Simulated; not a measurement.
# Neighbours in MoP, shell by shell

MoP in the hexagonal space group P6̄m2; a = 3.207 Å and c = 3.173 Å. Cell and atoms were relaxed with PBEsol.

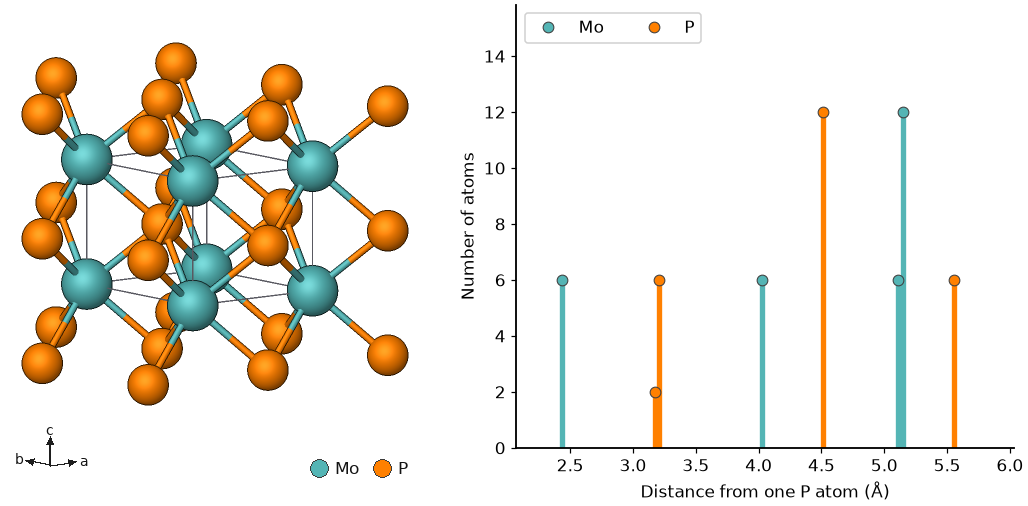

Counting outward from one P, the atoms come in shells: 6 Mo at 2.44 Å, 2 P at 3.17 Å, 6 P at 3.21 Å and 6 Mo at 4.03 Å. These are the distances at which a pair distribution function of the crystal peaks. The nearest other P atoms lie 3.17 Å away, 1.30 times as far as the first shell.

| distance (Å) | element | atoms |
| --- | --- | --- |
| 2.438 | Mo | 6 |
| 3.173 | P | 2 |
| 3.207 | P | 6 |
| 4.028 | Mo | 6 |
| 4.511 | P | 12 |
| 5.107 | Mo | 6 |
| 5.149 | Mo | 12 |
| 5.554 | P | 6 |

Cost of the run (cell relaxation, PBEsol, MoP, 2 atoms, k-mesh 15×15×14, cutoff 420 eV): 12 s of wall time on 4 threads of Arm Neoverse V1, shared host.
